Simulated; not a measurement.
# Electron bands of SrO

SrO, hexagonal, space group P6₃/mmc (No. 194), with a = 3.478 Å and c = 6.086 Å. The bands below were taken from an r²SCAN calculation by the program (a plane-wave cutoff of 500 eV and 9 × 9 × 4 k-points). Dots are the computed points. Zero is the top of the valence band.

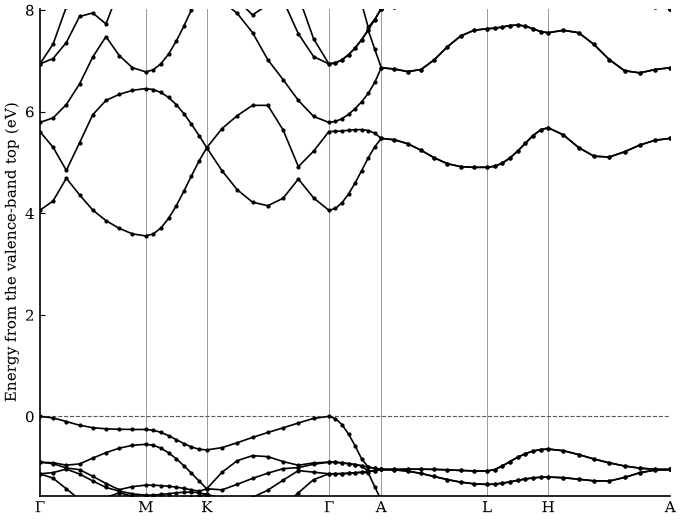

Along this path the valence-band top lies at Γ and the conduction-band bottom at M. The gap between them is 3.55 eV and indirect; the smallest vertical gap is 3.81 eV, at M. This is not the usual form of SrO, which has the space group Fm3̄m.

What the underlying runs cost (r2SCAN, SrO, 4 atoms, k-mesh 9×9×4, cutoff 500 eV), all on 2 threads of Arm Neoverse V2, shared host:

| run | dense mesh | wall time |
| --- | --- | --- |
| SCF | – | 4 s |
| SCF, dense-mesh levels and bands, from a saved state | 18×18×8 | 15 s |
